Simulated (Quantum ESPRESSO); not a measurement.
# Structure of MgTe

MgTe in the hexagonal space group P6₃mc, a = 4.608 Å and c = 7.497 Å. Cell and atoms were relaxed with PBE in Quantum ESPRESSO.

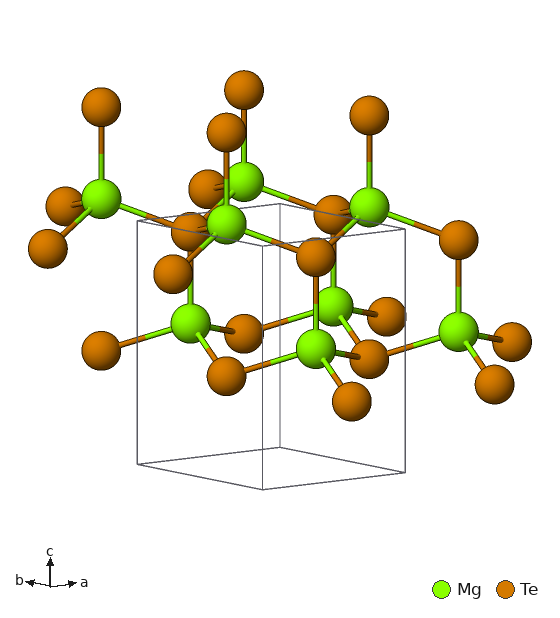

Thin lines mark the conventional cell. Atoms beyond the cell are drawn where they complete the neighbours of those inside.

## Exercises

1. By how many Te atoms is Mg surrounded, and in which shape?
2. And seen from Te: to which atoms is it bound?
3. Which formula do these two numbers give?

## Answers

1. Four Te, at the corners of a regular tetrahedron, 2.82 Å away.
2. To four Mg.
3. Each Mg has 4 bonds to Te and each Te has 4 to Mg, so there is 4/4 = 1 Te for each Mg: MgTe.

Measured cost: 92 s on 8 MPI ranks of Arm Neoverse V1, shared host (Quantum ESPRESSO's pw.x, cell relaxation, PBE, MgTe, 4 atoms, k-mesh 6×6×4, cutoff 612.3 eV).

[This study's Quantum ESPRESSO runs used version 7.5.]
